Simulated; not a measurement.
# Valence spectra of Lu₂CCl₂ bilayer from ultraviolet to X-rays

Lu₂CCl₂ bilayer; a = 3.587 Å in the plane. A PBEsol calculation by the program (a plane-wave cutoff of 420 eV and 12 × 12 × 1 k-points). Each shell's density of states is weighted with its atomic cross section and its angular factor (linearly polarised light, analyser at 0°) and broadened (Gaussian of 0.15 eV, Lorentzian of 0.05 eV). Atoms further below the surface count less.

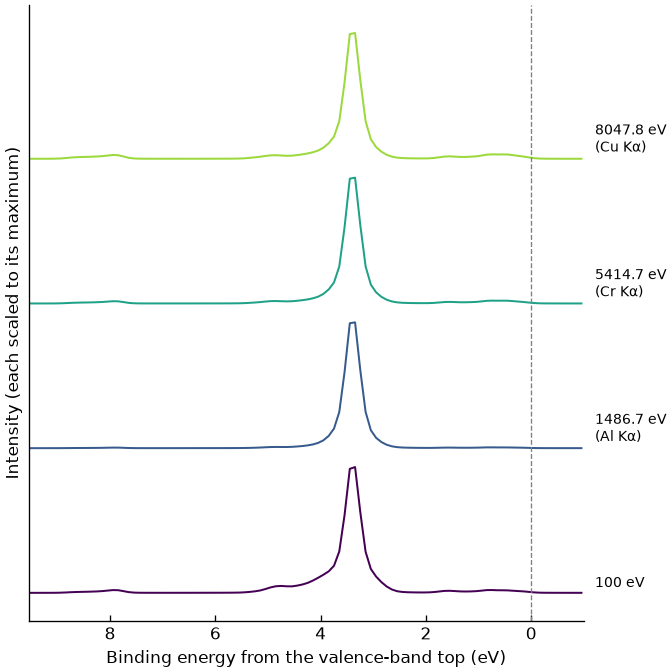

Shares of the plotted intensity:

| photon energy | Lu 4f (%) | Cl 3p (%) | Lu 5d (%) |
| --- | --- | --- | --- |
| 100 eV | 71 | 22 | 1 |
| 1486.7 eV (Al Kα) | 95 | 2 | 2 |
| 5414.7 eV (Cr Kα) | 86 | 3 | 8 |
| 8047.8 eV (Cu Kα) | 79 | 4 | 12 |

The strongest peak in the plot stays near 3.3 eV at every photon energy. Lu 5d gives 1 % of the plotted intensity at 100 eV and 12 % at 8047.8 eV. Another strong line lies outside the plot: Lu 5p at 25.3 eV (with 5414.7 and 8047.8 eV photons). Spin–orbit coupling, left out here, splits the Lu 5p line. Deeper filled states (mostly Cl 3s, near 15.5 eV) aren't shown.

Measured spectra hold satellites and a background too, and their peaks are shifted by self-energy effects. PBEsol puts filled localised shells such as Lu 4f too high; measured ones lie deeper as a rule. Spin–orbit coupling is left out; it splits the Lu 4f level in two, over 1 eV apart. PBEsol also puts this level too high.

Cost of the run (SCF, states at listed k-points and DOS, PBEsol, Lu2CCl2, 10 atoms, k-mesh 12×12×1, cutoff 420 eV): 38 s of wall time on 4 threads of Arm Neoverse V1, shared host.
